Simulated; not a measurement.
## HfV2: geometry relaxation (part 1 of 2)

HfV2 (Fd-3m, 6 atoms in the cell), computed with DFT r2SCAN, scalar-relativistic, plane waves, PAW, no spin polarisation.

The structure derives from an entry of the Crystallography Open Database. Figures and captions count atoms from 1; the log counts them from 0 in places.

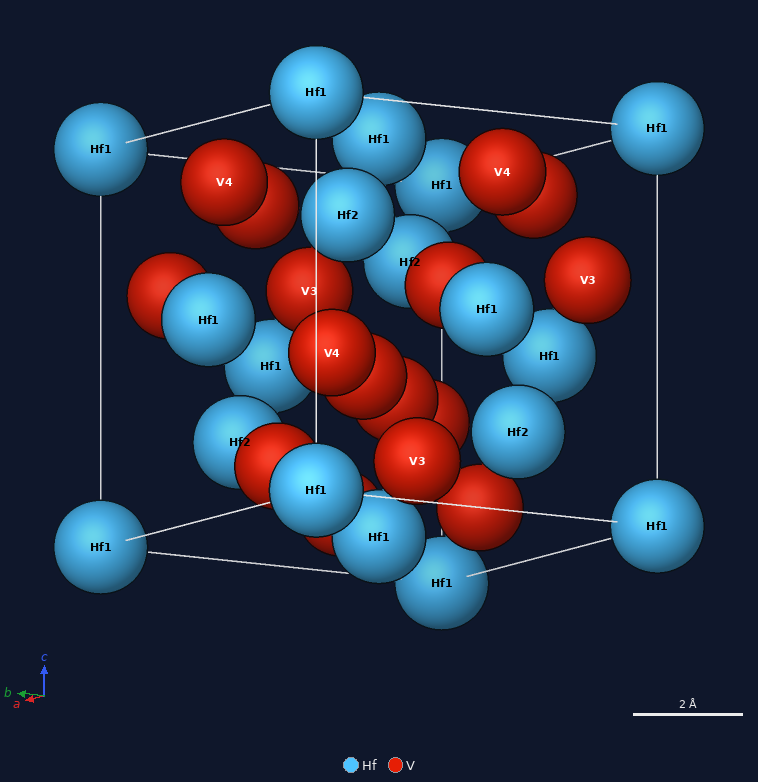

**Figure 1.** The starting structure (spheres-only view of the cell 4 times as large as that of the calculation, set on its symmetry axes, seen at an oblique angle; atoms are numbered from 1 in the order of the input). An atom can appear more than once, as a periodic image.

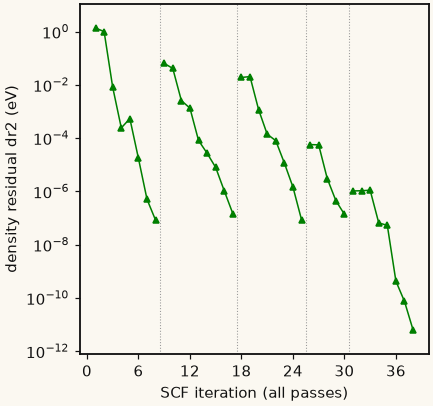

**Figure 2.** Convergence of the self-consistent field: density residual dr2 against the SCF iteration. The dotted lines part the SCF passes of the relaxation: geometry steps, rejected trials and re-solves on a re-selected basis. The 5 passes take 5 to 9 iterations each, 38 in all.

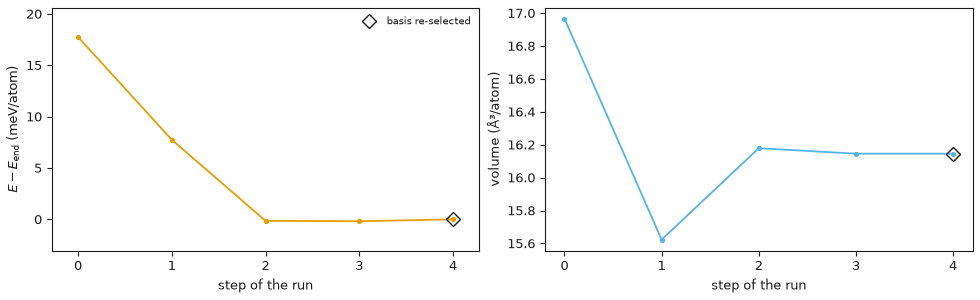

**Figure 3.** Progress of the relaxation, step by step (the first geometry is step 0 here and step 1 in the log).

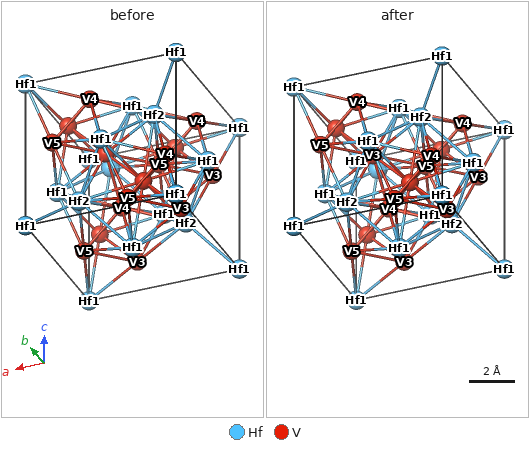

**Figure 4.** Before (left) and after (right) the relaxation, at one scale (ball-and-stick view of the cell 4 times as large as that of the calculation, set on its symmetry axes, seen at an oblique angle). The atoms keep their places relative to the cell (all moves are under 0.005 Å). The drawn cell changes as follows: a = b = c 7.412 → 7.290 Å (−1.6 %); the volume changes by −4.8 %. Distances before and after: Hf1–Hf2 3.209 → 3.157 Å, Hf1–V3 3.073 → 3.022 Å, V3–V4 2.621 → 2.578 Å. The space group stays Fd-3m (No. 227). Over 3 geometry steps the energy falls by 17.9 meV per atom. All forces vanish by symmetry, so only the cell relaxes. Pressure: −6.65 GPa at the start and −0.02 GPa at the end. A last SCF at the same geometry on a re-selected plane-wave basis shifts the energy by +0.2 meV per atom. (Atoms are counted from 1 in the order of the input.)

The input that produced these results follows, with the program's output.

**The input**
```yaml
crystal:
  lattice:
    - [0.0, 3.706, 3.706]
    - [3.706, 0.0, 3.706]
    - [3.706, 3.706, 0.0]
  atoms:
    - { symbol: Hf, position: [0.0, 0.0, 0.0] }
    - { symbol: Hf, position: [0.25, 0.25, 0.25] }
    - { symbol: V, position: [0.625, 0.625, 0.625] }
    - { symbol: V, position: [0.125, 0.625, 0.625] }
    - { symbol: V, position: [0.625, 0.625, 0.125] }
    - { symbol: V, position: [0.625, 0.125, 0.625] }
basis:
  ecutwfc: 500
kpoints:
  mp_grid: { grid: [8, 8, 8] }
hamiltonian:
  xc: r2scan
scf:
  occupations: { method: gaussian, width: 0.1 }
output:
  forces: true
  stress: true
  eigenvalues: true
relax:
  adjacent_minimum: "off"
  f_tol: 0.005
  max_steps: 80
  cell: { stress_tol: 0.05 }
```

Launched with:
```bash
dft run input.yaml --threads 4 --pin off --max-ram 10240MiB --backend cpu --events-out ev --progress --plain --runs-dir out
```

**What the program printed**
```
Engine: dft, x86_64-unknown-linux-gnu
Pseudopotentials: kind: paw
Pseudopotential: Hf, paw, valence charge 26, recommended cutoff 500 eV (meta_gga), Hf.paw
Pseudopotential: V, paw, valence charge 13, recommended cutoff 500 eV (meta_gga), V.paw
Functional definition: r2SCAN
  parameter k0 = 0.174
  parameter k1 = 0.065
  parameter a1 = 4.9479
  exchange = r2scan_x(k0 = k0, k1 = k1, a1 = a1)
  correlation = r2scan_c
Crystal: 6 atoms, lattice volume = 101.800 Å³
Basis set: ecut = 500 eV, 2637 PW (Γ), exchange–correlation on 160×160×160 points (64 copies of the dense FFT grid, shifted against one another)
Bands: 63, of which v1, the nominal top of the filled ones, is band 52 counted from 1 (51 counted from 0)
Symmetry: 48 space group operations
Space group: Fd-3m (ITA 227), of the structure as read, at distance tolerance 4.7e-5 Å
k-points: 29 of 512
Non-local potential: Hf, projectors of the file, l = 0: 3, l = 1: 2, l = 2: 2, l = 3: 3
Non-local potential: V, projectors of the file, l = 0: 3, l = 1: 2, l = 2: 3, l = 3: 1
PAW form: soft (Blöchl's): semilocal exchange-correlation on the pseudo side does not see the compensation charge
PAW frozen core: Hf, regenerated for the run's functional (the file was generated under x = pbe(κ = 0.804, μ = 0.2195149727645171), c = pbe(β = 0.06672455060314922))
PAW frozen core: V, regenerated for the run's functional (the file was generated under x = pbe(κ = 0.804, μ = 0.2195149727645171), c = pbe(β = 0.06672455060314922))
PAW one-centre angular grid: Hf, 974 points (default); XC on 160 Gauss nodes
PAW one-centre angular grid: V, 590 points (default); XC on 160 Gauss nodes
Initial density: superposition of atomic densities (neutral atoms: chi_scale 0, normalization atom), corrected by the library's trained network
Initial wavefunctions: pseudopotential atomic-orbital guess
Functional: x = r2scan, c = r2scan; τ floored in thin density (d = 2e-4 eV/Å³)
SCF iter   1: F=—  HF=-43133.926042 eV  |F-HF|=—  |Δ(HF+E_count)|=         —  Δρ=2.81e-2  dr2=1.37e0  dr2_τ=7.84e-2  ethr=1.77e-3  ⟨swp⟩=4.0  Hψ=5495  notcnv=0
preconditioner: auto → Kerker (q_TF=auto, 2.738 Å⁻¹)  [metal: Δε(μ)=0.011 eV  Ē_g=8.563 eV  σ=0.100 eV  W_gap=0.06  n_scr=26 (ndim 8)  ℏωp=27.5 eV  f_vac=0.000  D(μ)=17.82/eV (n_scr^D=330)]
SCF iter   2: F=—  HF=-43134.006682 eV  |F-HF|=—  |Δ(HF+E_count)|=   8.06e-2  Δρ=2.30e-2  dr2=1.00e0  dr2_τ=7.15e-2  ethr=1.32e-3  ⟨swp⟩=2.2  Hψ=3158  notcnv=0  defer=76
SCF iter   3: F=—  HF=-43133.924588 eV  |F-HF|=—  |Δ(HF+E_count)|=   8.21e-2  Δρ=2.98e-3  dr2=8.14e-3  dr2_τ=6.10e-4  ethr=9.65e-4  ⟨swp⟩=2.0  Hψ=2308  notcnv=0  defer=76
SCF iter   4: F=—  HF=-43133.930381 eV  |F-HF|=—  |Δ(HF+E_count)|=   5.79e-3  Δρ=5.93e-4  dr2=2.43e-4  dr2_τ=1.31e-4  ethr=7.83e-6  ⟨swp⟩=2.0  Hψ=2759  notcnv=0  defer=76
SCF iter   5: F=—  HF=-43133.930157 eV  |F-HF|=—  |Δ(HF+E_count)|=   2.24e-4  Δρ=6.34e-4  dr2=5.41e-4  dr2_τ=3.00e-5  ethr=2.33e-7  ⟨swp⟩=2.0  Hψ=3156  notcnv=0  defer=76
SCF iter   6: F=—  HF=-43133.930186 eV  |F-HF|=—  |Δ(HF+E_count)|=   2.89e-5  Δρ=1.50e-4  dr2=1.73e-5  dr2_τ=1.17e-6  ethr=2.33e-7  ⟨swp⟩=2.0  Hψ=3157  notcnv=0  defer=76
SCF iter   7: F=—  HF=-43133.930214 eV  |F-HF|=—  |Δ(HF+E_count)|=   2.81e-5  Δρ=2.70e-5  dr2=5.02e-7  dr2_τ=7.13e-8  ethr=1.67e-8  ⟨swp⟩=2.0  Hψ=3220  notcnv=0  defer=76
SCF iter   8: F=-43133.930214 eV  HF=-43133.930214 eV  |F-HF|=2.49e-8  |Δ(HF+E_count)|=   9.55e-8  Δρ=1.08e-5  dr2=8.25e-8  dr2_τ=4.56e-9  ethr=9.62e-11  ⟨swp⟩=8.8  Hψ=7273  notcnv=0
SCF 1 converged in 8 iterations: F = -43133.930214 eV  dr2 = 8.25e-8
  greatest PAW one-centre occupation: 1.000 electrons in one spin orbital (limit 2), on the V atom at site 4 (counted from 0), in its partial waves of l = 1
relax step   1: F+E_penalty+E_count = -43133.93021396 eV  Δ(F+E_penalty+E_count) = +0.000e0 eV  max|allowed force component| = 1.831e-18 eV/Å  Δτ_max = 0.0000 Å  P = -6.650 GPa  Ω = 101.800 Å³  (8 SCF iters, dr2 threshold 1.00e-7 eV, accepted)
Crystal: 6 atoms, lattice volume = 93.737 Å³
Basis set: ecut = 500 eV, 2421 PW (Γ), exchange–correlation on 160×160×160 points (64 copies of the dense FFT grid, shifted against one another)
Initial density: handed on by an earlier stage of this run
Initial wavefunctions: those handed on with the density
iter 1 solved again at ethr=6.20e-5 eV; its pass at ethr=3.10e-3 eV (dr2=6.45e-2 eV) is discarded
SCF iter   1: F=—  HF=-43133.219425 eV  |F-HF|=—  |Δ(HF+E_count)|=         —  Δρ=7.23e-3  dr2=6.42e-2  dr2_τ=5.51e-1  ethr=6.20e-5  ⟨swp⟩=1.0  Hψ=8741  notcnv=0
preconditioner: auto → Kerker (q_TF=auto, 2.776 Å⁻¹)  [metal: Δε(μ)=0.000 eV  Ē_g=12.550 eV  σ=0.100 eV  W_gap=0.00  n_scr=26 (ndim 8)  ℏωp=31.6 eV  f_vac=0.000  D(μ)=13.00/eV (n_scr^D=180)]
SCF iter   2: F=—  HF=-43133.989086 eV  |F-HF|=—  |Δ(HF+E_count)|=   7.70e-1  Δρ=5.57e-3  dr2=4.16e-2  dr2_τ=4.00e-3  ethr=6.17e-5  ⟨swp⟩=2.0  Hψ=3654  notcnv=0
SCF iter   3: F=—  HF=-43133.987732 eV  |F-HF|=—  |Δ(HF+E_count)|=   1.35e-3  Δρ=2.03e-3  dr2=2.57e-3  dr2_τ=2.59e-4  ethr=4.00e-5  ⟨swp⟩=2.0  Hψ=2423  notcnv=0
SCF iter   4: F=—  HF=-43133.990314 eV  |F-HF|=—  |Δ(HF+E_count)|=   2.58e-3  Δρ=9.34e-4  dr2=1.34e-3  dr2_τ=1.09e-4  ethr=2.47e-6  ⟨swp⟩=2.0  Hψ=2647  notcnv=0
SCF iter   5: F=—  HF=-43133.990163 eV  |F-HF|=—  |Δ(HF+E_count)|=   1.50e-4  Δρ=3.19e-4  dr2=8.21e-5  dr2_τ=1.16e-5  ethr=1.29e-6  ⟨swp⟩=2.1  Hψ=2694  notcnv=0
SCF iter   6: F=—  HF=-43133.990208 eV  |F-HF|=—  |Δ(HF+E_count)|=   4.51e-5  Δρ=1.80e-4  dr2=2.71e-5  dr2_τ=1.89e-6  ethr=7.89e-8  ⟨swp⟩=2.0  Hψ=3031  notcnv=0
SCF iter   7: F=—  HF=-43133.990223 eV  |F-HF|=—  |Δ(HF+E_count)|=   1.49e-5  Δρ=1.05e-4  dr2=7.94e-6  dr2_τ=3.94e-7  ethr=2.60e-8  ⟨swp⟩=3.0  Hψ=3030  notcnv=0
SCF iter   8: F=—  HF=-43133.990225 eV  |F-HF|=—  |Δ(HF+E_count)|=   2.22e-6  Δρ=3.12e-5  dr2=1.05e-6  dr2_τ=4.89e-8  ethr=7.63e-9  ⟨swp⟩=2.0  Hψ=2805  notcnv=0
SCF iter   9: F=-43133.990226 eV  HF=-43133.990226 eV  |F-HF|=6.74e-8  |Δ(HF+E_count)|=   2.81e-7  Δρ=1.07e-5  dr2=1.46e-7  dr2_τ=5.17e-9  ethr=5.77e-10  ⟨swp⟩=5.3  Hψ=6868  notcnv=0
SCF 2 converged in 9 iterations: F = -43133.990226 eV  dr2 = 1.46e-7
relax step   2: F+E_penalty+E_count = -43133.99022568 eV  Δ(F+E_penalty+E_count) = -6.001e-2 eV  max|allowed force component| = 1.858e-17 eV/Å  Δτ_max = 0.0000 Å  P = +5.097 GPa  Ω = 93.737 Å³  energy of the carried Pulay correction = +2.122e-3 eV  (9 SCF iters, dr2 threshold 6.00e-7 eV, accepted)
Crystal: 6 atoms, lattice volume = 97.073 Å³
Basis set: ecut = 500 eV, 2445 PW (Γ), exchange–correlation on 160×160×160 points (64 copies of the dense FFT grid, shifted against one another)
iter 1 solved again at ethr=1.62e-5 eV; its pass at ethr=3.10e-3 eV (dr2=1.69e-2 eV) is discarded
SCF iter   1: F=—  HF=-43133.896179 eV  |F-HF|=—  |Δ(HF+E_count)|=         —  Δρ=3.88e-3  dr2=1.90e-2  dr2_τ=1.05e-1  ethr=1.62e-5  ⟨swp⟩=1.0  Hψ=7998  notcnv=0
preconditioner: auto → Kerker (q_TF=auto, 2.760 Å⁻¹)  [metal: Δε(μ)=0.010 eV  Ē_g=12.510 eV  σ=0.100 eV  W_gap=0.06  n_scr=26 (ndim 8)  ℏωp=31.1 eV  f_vac=0.000  D(μ)=15.70/eV (n_scr^D=258)]
SCF iter   2: F=—  HF=-43134.038437 eV  |F-HF|=—  |Δ(HF+E_count)|=   1.42e-1  Δρ=3.75e-3  dr2=2.05e-2  dr2_τ=1.38e-3  ethr=1.62e-5  ⟨swp⟩=2.0  Hψ=3654  notcnv=0
SCF iter   3: F=—  HF=-43134.037053 eV  |F-HF|=—  |Δ(HF+E_count)|=   1.38e-3  Δρ=1.19e-3  dr2=1.18e-3  dr2_τ=8.41e-5  ethr=1.62e-5  ⟨swp⟩=2.0  Hψ=2071  notcnv=0
SCF iter   4: F=—  HF=-43134.037568 eV  |F-HF|=—  |Δ(HF+E_count)|=   5.15e-4  Δρ=3.75e-4  dr2=1.41e-4  dr2_τ=2.25e-5  ethr=1.13e-6  ⟨swp⟩=2.9  Hψ=3243  notcnv=0
SCF iter   5: F=—  HF=-43134.037549 eV  |F-HF|=—  |Δ(HF+E_count)|=   1.94e-5  Δρ=3.14e-4  dr2=8.05e-5  dr2_τ=4.23e-6  ethr=1.35e-7  ⟨swp⟩=2.0  Hψ=3219  notcnv=0
SCF iter   6: F=—  HF=-43134.037545 eV  |F-HF|=—  |Δ(HF+E_count)|=   3.81e-6  Δρ=1.28e-4  dr2=1.17e-5  dr2_τ=8.93e-7  ethr=7.74e-8  ⟨swp⟩=2.0  Hψ=2638  notcnv=0
SCF iter   7: F=—  HF=-43134.037549 eV  |F-HF|=—  |Δ(HF+E_count)|=   4.63e-6  Δρ=4.82e-5  dr2=1.47e-6  dr2_τ=8.51e-8  ethr=1.12e-8  ⟨swp⟩=2.0  Hψ=2637  notcnv=0
SCF iter   8: F=-43134.037550 eV  HF=-43134.037550 eV  |F-HF|=2.49e-8  |Δ(HF+E_count)|=   3.28e-7  Δρ=1.23e-5  dr2=8.73e-8  dr2_τ=5.42e-9  ethr=5.77e-10  ⟨swp⟩=5.3  Hψ=7411  notcnv=0
SCF 3 converged in 8 iterations: F = -43134.037550 eV  dr2 = 8.73e-8
  greatest PAW one-centre occupation: 1.000 electrons in one spin orbital (limit 2), on the V atom at site 2 (counted from 0), in its partial waves of l = 1
relax step   3: F+E_penalty+E_count = -43134.03754975 eV  Δ(F+E_penalty+E_count) = -4.732e-2 eV  max|allowed force component| = 2.072e-17 eV/Å  Δτ_max = 0.0000 Å  P = -0.315 GPa  Ω = 97.073 Å³  energy of the carried Pulay correction = +1.223e-3 eV  (8 SCF iters, dr2 threshold 6.00e-7 eV, accepted)
Crystal: 6 atoms, lattice volume = 96.872 Å³
iter 1 solved again at ethr=5.66e-8 eV; its pass at ethr=3.10e-3 eV (dr2=5.89e-5 eV) is discarded
```

Run time: the r2SCAN cell relaxation behind this (6 atoms in its input) needed 11 s (wall time) on 4 threads of AMD EPYC 9R45 (Zen 5), with a peak memory of 0.93 GiB. The host was shared, so the time is rough. The program was a development build.
